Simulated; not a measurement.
# CH₆BGeNSi: single points with varied inputs, part 2 of 2

Gaussian basis; the settings change from run to run. Earlier steps stand in the parts before.

### Step 6. B2GP-PLYP/6-31G*

Options: atoms shaken by 0.03 Å, finite nuclei.

File in.yaml:

```yaml
crystal:
  periodic: [false, false, false]
  atoms:
    - {symbol: B, position_ang: [-0.801568, 1.662379, 0.807356]}
    - {symbol: Si, position_ang: [-0.749498, -0.053682, -0.115566]}
    - {symbol: Ge, position_ang: [1.265668, -1.153405, 0.429379]}
    - {symbol: C, position_ang: [-0.657930, 0.130032, -2.055778]}
    - {symbol: N, position_ang: [-0.537961, 0.361390, -3.172929]}
    - {symbol: H, position_ang: [-1.226777, 1.621648, 1.971294]}
    - {symbol: H, position_ang: [-0.433961, 2.683395, 0.306121]}
    - {symbol: H, position_ang: [-1.862266, -1.036928, 0.078796]}
    - {symbol: H, position_ang: [1.238993, -1.465690, 1.956863]}
    - {symbol: H, position_ang: [2.494814, -0.234989, 0.153862]}
    - {symbol: H, position_ang: [1.365394, -2.441600, -0.306762]}
basis:
  gaussian: {orbitals: "6-31G*", nuclear_model: gaussian}
hamiltonian: {xc: {name: B2GP-PLYP}}
output: {forces: true}
```

Command:

```bash
dft run in.yaml --threads 4 --pin off --events-out ev --progress --plain --max-ram 10444MiB
```

The log of the run (excerpt; [...] marks lines left out):

```text
Functional definition: B2GP-PLYP
  name "B2GP-PLYP"
  cite "Karton, Tarnopolsky, Lamère, Schatz & Martin, J. Phys. Chem. A 112, 12868 (2008) doi:10.1021/jp801805p"
  cite "Becke, Phys. Rev. A 38, 3098 (1988) doi:10.1103/PhysRevA.38.3098"
  cite "Lee, Yang & Parr, Phys. Rev. B 37, 785 (1988) doi:10.1103/PhysRevB.37.785"
[...]
1089 factors; integrals over basis functions are off by at most 8.5e-4 eV
[...]
mean field -67655.82239596 eV, -2486.3056142881 hartree, gradient 6.7e-6 eV, S^2 0.000000; 0 other end points of the search recorded, 0 dependent functions left out
17 core orbitals not correlated: weight in the atoms' cores, before any rotation towards them, 1.000 or more for the frozen orbitals, at most 0.000 for the correlated occupied ones
reference -67655.82253369 eV, -2486.3056193496 hartree; 18, 18 occupied and 76, 76 virtual orbitals, 1089 factors
[...]
Atom 1 at    -0.749498    -0.053682    -0.115566 Å, force    -0.310786    -0.873188    -2.225271 eV/Å
Atom 2 at     1.265668    -1.153405     0.429379 Å, force     0.553008     0.752541     1.031898 eV/Å
Atom 3 at    -0.657930     0.130032    -2.055778 Å, force    -0.303967    -0.392513     4.234034 eV/Å
Atom 4 at    -0.537961     0.361390    -3.172929 Å, force     0.258650     0.448997    -2.836511 eV/Å
Atom 5 at    -1.226777     1.621648     1.971294 Å, force     0.503856     0.259241    -0.957048 eV/Å
Atom 6 at    -0.433961     2.683395     0.306121 Å, force    -0.004126    -0.160956     0.219945 eV/Å
Atom 7 at    -1.862266    -1.036928     0.078796 Å, force     0.155296     0.349925     0.134013 eV/Å
Atom 8 at     1.238993    -1.465690     1.956863 Å, force     0.038108     0.057801    -0.276741 eV/Å
Atom 9 at     2.494814    -0.234989     0.153862 Å, force    -0.285524    -0.252083     0.002254 eV/Å
Atom 10 at     1.365394    -2.441600    -0.306762 Å, force     0.101935    -0.762762    -0.533147 eV/Å
Dipole moment:    -0.007840    -0.052180     0.826324 e Å
```

Run time: 3.9 s. Hardware: 4 threads of Intel Xeon 6975P-C, shared host; peak memory 0.29 GiB.

Largest force 4.263 eV/Å, dipole 3.98 D.

### Step 7. B2GP-PLYP/def2-mTZVPP

Set apart from the defaults: multiplicity 3, atoms shaken by 0.03 Å.

File in.yaml:

```yaml
crystal:
  periodic: [false, false, false]
  atoms:
    - {symbol: B, position_ang: [-0.801676, 1.660572, 0.861245]}
    - {symbol: Si, position_ang: [-0.824637, -0.067288, -0.178371]}
    - {symbol: Ge, position_ang: [1.321653, -1.159838, 0.504987]}
    - {symbol: C, position_ang: [-0.725308, 0.153998, -2.042652]}
    - {symbol: N, position_ang: [-0.558445, 0.347859, -3.106657]}
    - {symbol: H, position_ang: [-1.220762, 1.627804, 1.927326]}
    - {symbol: H, position_ang: [-0.429280, 2.614553, 0.305605]}
    - {symbol: H, position_ang: [-1.914586, -0.960531, 0.036762]}
    - {symbol: H, position_ang: [1.257591, -1.495339, 1.949601]}
    - {symbol: H, position_ang: [2.436065, -0.193532, 0.116878]}
    - {symbol: H, position_ang: [1.423973, -2.496323, -0.337219]}
basis:
  gaussian: {orbitals: def2-mTZVPP}
magnetization: {spin_polarized: true, initial_magnetization: 2}
hamiltonian: {xc: {name: B2GP-PLYP}}
```

Same command.

The log of the run (excerpt; [...] marks lines left out):

```text
Functional definition: B2GP-PLYP
  name "B2GP-PLYP"
  cite "Karton, Tarnopolsky, Lamère, Schatz & Martin, J. Phys. Chem. A 112, 12868 (2008) doi:10.1021/jp801805p"
  cite "Becke, Phys. Rev. A 38, 3098 (1988) doi:10.1103/PhysRevA.38.3098"
  cite "Lee, Yang & Parr, Phys. Rev. B 37, 785 (1988) doi:10.1103/PhysRevB.37.785"
[...]
1450 factors; integrals over basis functions are off by at most 1.2e-3 eV
[...]
mean field -67662.10234411 eV, -2486.5363981258 hartree, gradient 6.1e-6 eV, S^2 2.018794; 0 other end points of the search recorded, 0 dependent functions left out
17 core orbitals not correlated: weight in the atoms' cores, before any rotation towards them, 1.000 or more for the frozen orbitals, at most 0.000 for the correlated occupied ones
reference -67662.10249194 eV, -2486.5364035585 hartree; 19, 17 occupied and 119, 121 virtual orbitals, 1450 factors
second order -21.94506900 eV of doubles, -0.00000000 eV of singles
Total energy: -67670.00271678 eV, -2486.8267314665 hartree
```

Run time: 4.7 s. Hardware: 4 threads of Intel Xeon 6975P-C, shared host; peak memory 0.59 GiB.

⟨S²⟩ 2.019.

### Step 8. SVWN5/aug-pcseg-2

This run has coordinates scaled by 1.25.

File in.yaml:

```yaml
crystal:
  periodic: [false, false, false]
  atoms:
    - {symbol: B, position_ang: [-1.037662, 2.039634, 1.027289]}
    - {symbol: Si, position_ang: [-0.956275, -0.102933, -0.232591]}
    - {symbol: Ge, position_ang: [1.598261, -1.458686, 0.559613]}
    - {symbol: C, position_ang: [-0.822936, 0.207395, -2.520853]}
    - {symbol: N, position_ang: [-0.708000, 0.410768, -3.942751]}
    - {symbol: H, position_ang: [-1.483963, 2.028300, 2.452046]}
    - {symbol: H, position_ang: [-0.537585, 3.311686, 0.432194]}
    - {symbol: H, position_ang: [-2.374808, -1.262699, 0.060443]}
    - {symbol: H, position_ang: [1.548610, -1.842837, 2.440053]}
    - {symbol: H, position_ang: [3.086833, -0.309959, 0.181868]}
    - {symbol: H, position_ang: [1.769150, -3.091793, -0.431439]}
basis:
  gaussian: {orbitals: aug-pcseg-2}
hamiltonian: {xc: {name: SVWN5}}
```

Same command.

The log of the run:

```text
Functional definition: SVWN5
  name "SVWN5"
  cite "Dirac, Proc. Camb. Phil. Soc. 26, 376 (1930) doi:10.1017/S0305004100016108"
  cite "Slater, Phys. Rev. 81, 385 (1951) doi:10.1103/PhysRev.81.385"
  cite "Vosko, Wilk & Nusair, Can. J. Phys. 58, 1200 (1980) doi:10.1139/p80-159"
  exchange = slater_x
  correlation = vwn5_c
1713 factors; their error is unknown
mean field evaluation 1: about -67534.6929 eV, gradient 5.3e1 eV
mean field evaluation 2: about -67379.4018 eV, gradient 1.7e2 eV
mean field evaluation 4: about -67501.7086 eV, gradient 9.5e1 eV
mean field evaluation 8: about -67541.3256 eV, gradient 1.1e0 eV
mean field evaluation 16: about -67541.2597 eV, gradient 1.8e-2 eV
mean field -67541.25970126 eV, -2482.0955129112 hartree, gradient 3.3e-5 eV, S^2 0.000000; 0 other end points of the search recorded, 0 dependent functions left out
reference -67541.25979236 eV, -2482.0955162591 hartree; 35, 35 occupied and 350, 350 virtual orbitals, 1713 factors
Total energy: -67541.25979236 eV, -2482.0955162591 hartree
```

Run time: 3.3 s. Hardware: 4 threads of Intel Xeon 6975P-C, shared host; peak memory 0.73 GiB.

### Step 9. revPBE/aug-pcseg-2

Set apart from the defaults: D3(BJ) with three-body dispersion, high accuracy.

File in.yaml:

```yaml
crystal:
  periodic: [false, false, false]
  atoms:
    - {symbol: B, position_ang: [-0.830130, 1.631707, 0.821831]}
    - {symbol: Si, position_ang: [-0.765020, -0.082346, -0.186073]}
    - {symbol: Ge, position_ang: [1.278608, -1.166949, 0.447691]}
    - {symbol: C, position_ang: [-0.658349, 0.165916, -2.016682]}
    - {symbol: N, position_ang: [-0.566400, 0.328614, -3.154201]}
    - {symbol: H, position_ang: [-1.187170, 1.622640, 1.961637]}
    - {symbol: H, position_ang: [-0.430068, 2.649349, 0.345755]}
    - {symbol: H, position_ang: [-1.899846, -1.010160, 0.048355]}
    - {symbol: H, position_ang: [1.238888, -1.474269, 1.952042]}
    - {symbol: H, position_ang: [2.469466, -0.247967, 0.145495]}
    - {symbol: H, position_ang: [1.415320, -2.473435, -0.345151]}
basis:
  gaussian: {orbitals: aug-pcseg-2}
hamiltonian: {xc: {name: revPBE}, dispersion: d3bjatm}
accuracy: high
output: {forces: true}
```

Launched as before.

The log of the run (excerpt; [...] marks lines left out):

```text
Functional definition: revPBE
  name "revPBE"
  cite "Zhang & Yang, Phys. Rev. Lett. 80, 890 (1998) doi:10.1103/PhysRevLett.80.890"
  cite "Perdew, Burke & Ernzerhof, Phys. Rev. Lett. 77, 3865 (1996) doi:10.1103/PhysRevLett.77.3865"
[...]
5667 factors; integrals over basis functions are off by at most 4.6e-9 eV
[...]
mean field -67691.48661439 eV, -2487.6162501411 hartree, gradient 4.9e-8 eV, S^2 0.000000; 0 other end points of the search recorded, 0 dependent functions left out
[...]
reference -67691.48662467 eV, -2487.6162505190 hartree; 35, 35 occupied and 350, 350 virtual orbitals, 5667 factors
Total energy: -67692.09694899 eV, -2487.6386795243 hartree
Atom 0 at    -0.830130     1.631707     0.821831 Å, force     0.005195    -0.030721    -0.001525 eV/Å
Atom 1 at    -0.765020    -0.082346    -0.186073 Å, force    -0.092996     0.130000     0.001870 eV/Å
Atom 2 at     1.278608    -1.166949     0.447691 Å, force     0.045547    -0.004576     0.034931 eV/Å
Atom 3 at    -0.658349     0.165916    -2.016682 Å, force    -0.128661    -0.256830     1.643020 eV/Å
Atom 4 at    -0.566400     0.328614    -3.154201 Å, force     0.151050     0.266388    -1.839213 eV/Å
Atom 5 at    -1.187170     1.622640     1.961637 Å, force    -0.045544    -0.006660     0.144824 eV/Å
Atom 6 at    -0.430068     2.649349     0.345755 Å, force     0.057141     0.119648    -0.065216 eV/Å
Atom 7 at    -1.899846    -1.010160     0.048355 Å, force    -0.124108    -0.134530     0.045935 eV/Å
Atom 8 at     1.238888    -1.474269     1.952042 Å, force    -0.003535    -0.035786     0.166973 eV/Å
Atom 9 at     2.469466    -0.247967     0.145495 Å, force     0.127101     0.100889    -0.034194 eV/Å
Atom 10 at     1.415320    -2.473435    -0.345151 Å, force     0.008810    -0.147822    -0.097405 eV/Å
Dipole moment:     0.042297    -0.115306     0.769810 e Å
```

Run time: 35 s. Hardware: 4 threads of Intel Xeon 6975P-C, shared host; peak memory 4.8 GiB.

Largest force 1.865 eV/Å, dipole 3.74 D.

### Step 10. B97/ANO-RCC-VTZP

Changes to in.yaml since step 9:

```diff
@@ -15,5 +15,3 @@
 basis:
-  gaussian: {orbitals: aug-pcseg-2}
-hamiltonian: {xc: {name: revPBE}, dispersion: d3bjatm}
-accuracy: high
-output: {forces: true}
+  gaussian: {orbitals: ANO-RCC-VTZP}
+hamiltonian: {xc: {name: B97}}
```

The command is unchanged.

The log of the run (excerpt; [...] marks lines left out):

```text
Functional definition: B97
  name "B97"
  cite "Becke, J. Chem. Phys. 107, 8554 (1997) doi:10.1063/1.475007"
[...]
      + integral(e_c_pw_opposite_spin*poly(b97_u_opposite, cos0, cos1, cos2))
1931 factors; their error is unknown
[...]
mean field -68303.94852235 eV, -2510.1238101173 hartree, gradient 3.6e-5 eV, S^2 0.000000; 0 other end points of the search recorded, 0 dependent functions left out
reference -68303.94857207 eV, -2510.1238119445 hartree; 35, 35 occupied and 216, 216 virtual orbitals, 1931 factors
Total energy: -68303.94857207 eV, -2510.1238119445 hartree
Relativity: scalar
```

Run time: 7.5 s. Hardware: 4 threads of Intel Xeon 6975P-C, shared host; peak memory 0.84 GiB.

### Step 11. All runs side by side

| level | charge | multiplicity | geometry | functions | energy (eV) | time |
| --- | --- | --- | --- | --- | --- | --- |
| BHLYP/ANO-RCC-VTZP | 0 | 1 | relaxed | 251 | -68306.290 | 10 s |
| wB97M-V/def2-SVP | 0 | 1 | relaxed | 122 | -67677.920 | 21 s |
| r2SCAN/def2-mTZVPP | 0 | 3 | relaxed | 155 | -67690.522 | 16 s |
| wB97X/def2-TZVPP | 0 | 1 | relaxed | 267 | -67697.226 | 8.5 s |
| B2GP-PLYP/6-31G* | 0 | 1 | shaken | 111 | -67663.645 | 3.9 s |
| B2GP-PLYP/def2-mTZVPP | 0 | 3 | shaken | 155 | -67670.003 | 4.7 s |
| SVWN5/aug-pcseg-2 | 0 | 1 | scaled | 385 | -67541.260 | 3.3 s |
| revPBE/aug-pcseg-2 | 0 | 1 | relaxed | 385 | -67692.097 | 35 s |
| B97/ANO-RCC-VTZP | 0 | 1 | relaxed | 251 | -68303.949 | 7.5 s |

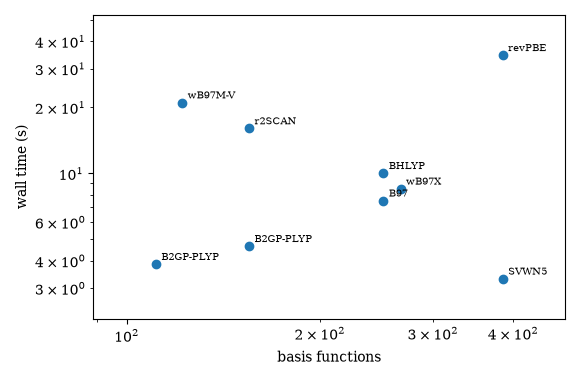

Wall time against the number of basis functions (shared host).

### Step 12. Outcome

The summary covers parts 1 to 2.

```
                                         quantity                     value
                                             runs                         9
                                         quickest  SVWN5/aug-pcseg-2, 3.3 s
                                          slowest  revPBE/aug-pcseg-2, 35 s
spread of total energies, same state and geometry                  628.4 eV
                  dipole, same state and geometry            3.57 to 3.90 D
```

In words: Run time spans a factor of 10, from SVWN5/aug-pcseg-2 to revPBE/aug-pcseg-2. The jobs differ in tasks and options as well as level. Total energies at one charge and spin differ by 628 eV between levels, so only differences within one level mean anything. Some of these runs are scalar-relativistic and others not, which shifts the totals of all-electron atoms past neon by several eV an atom and more; core potentials, where a basis has them, take the core out of the total altogether. At the PBE0-D4/def2-TZVP geometry and in the same state, the sound runs without point charges leave forces up to 1.86 eV/Å (revPBE/aug-pcseg-2), against 4.3 eV/Å where the atoms were moved. At that geometry and state the dipole changes by 9 % between the lowest and highest value.
